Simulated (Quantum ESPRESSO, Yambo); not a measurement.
A series of runs on WSe2 (P6_3/mmc).

The database entry behind the starting cell differs from later determinations by our own check (a about 0.2 % long), so it need not match the best structure at ambient conditions.

It takes space group P6_3/mmc (No. 194, hexagonal). The conventional cell has a = 3.290 Å, b = 3.290 Å, c = 12.970 Å, α = 90.00°, β = 90.00°, γ = 120.00°. W has 6 Se at 2.53 Å nearest. Nearest to Se lie 3 W at 2.53 Å. Farther neighbours and most contacts between anions are not listed.

```xyz
6
Lattice="3.2900 0.0000 0.0000 -1.6450 2.8492 0.0000 0.0000 0.0000 12.9700" Properties=species:S:1:pos:R:3 pbc="T T T"
W     0.0000    1.8995    3.2425
W     1.6450    0.9497    9.7275
Se    0.0000    1.8995    8.0544
Se    1.6450    0.9497    1.5694
Se    0.0000    1.8995   11.4006
Se    1.6450    0.9497    4.9156
```

The cell and positions come from the Crystallography Open Database and are kept as given unless a step says otherwise. Spin-orbit coupling is left out unless a run names it.

G0W0 on PBE (6×6×1 mesh, Godby-Needs plasmon pole) with the bands raised and the other setting held. Program: Yambo 5.3.0.

```tsv
run	1000 / bands	G0W0 gap (eV)
297 bands, screening to 88.4 eV	3.367	1.209
230 bands, screening to 88.4 eV	4.348	1.195
171 bands, screening to 88.4 eV	5.848	1.180
121 bands, screening to 88.4 eV	8.264	1.171
75 bands, screening to 88.4 eV	13.33	1.301
```

Fit the values against 1000 / bands by a straight line and predict the withheld run, 91 bands, screening to 88.4 eV (1000 / bands = 10.99). How good is the prediction?

Least squares: the means are x = 7.032 and y = 1.211 eV; Σ(x − x̄)(y − ȳ) = 0.6041 and Σ(x − x̄)² = 63.26, so the slope is 0.009548.

G0W0: 1.144 +0.00955 x eV, with an r.m.s. residual of 0.032 eV. It predicts 1.249 eV; the run gave 1.191 eV, a miss of −0.058 eV, 45 % of the range of the series. The form is too simple for this series: the cheapest rung is not yet where the law holds.

With all rows in place the slope between neighbours lies between -0.01403 and +0.04689, so the series is no line and its intercept is not to be trusted.

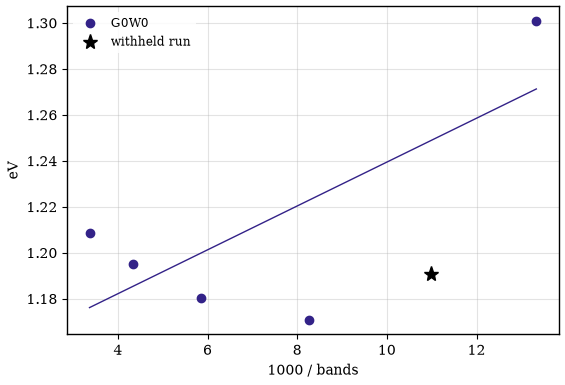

The fit and the withheld run.

Bands and cutoff are coupled, so one setting never gives the basis limit.

Limits: not at the basis limit; no spin-orbit coupling; coarse k mesh.

Measured cost of this study's runs, whether or not they are used above (PBE, WSe2, 6 atoms, cutoff 104 Ry), on shared hosts:

| program | run | k-mesh | bands | hardware | wall time |
| --- | --- | --- | --- | --- | --- |
| Quantum ESPRESSO's pw.x | SCF | 6×6×2 | – | 8 MPI ranks of Arm Neoverse V2 | 54 s |
| Quantum ESPRESSO's pw.x | states at fixed density | 6×6×1 | 297 | 8 MPI ranks of Arm Neoverse V2 | 79 s |

Each time is that of one step. Some steps read the files of earlier runs, which need not all be listed here.

[Paths, hosts, dates, memory and timing lines, banners, echoed tables and standing remarks are left out of the program output.]

[Logs are printed without paths, hosts, clocks, repeated set-up lines and the standing remarks that a program may print on its own settings, such as how far it seeks lower states.]

[Runs of the session that timed out or met a known fault of the program may be left out.]

[Hosts, paths, dates, database ids (printed as entryN), source tags and the programs' standing remarks are cut or masked in the printed files.]

[This study's Quantum ESPRESSO runs used version 7.5.]
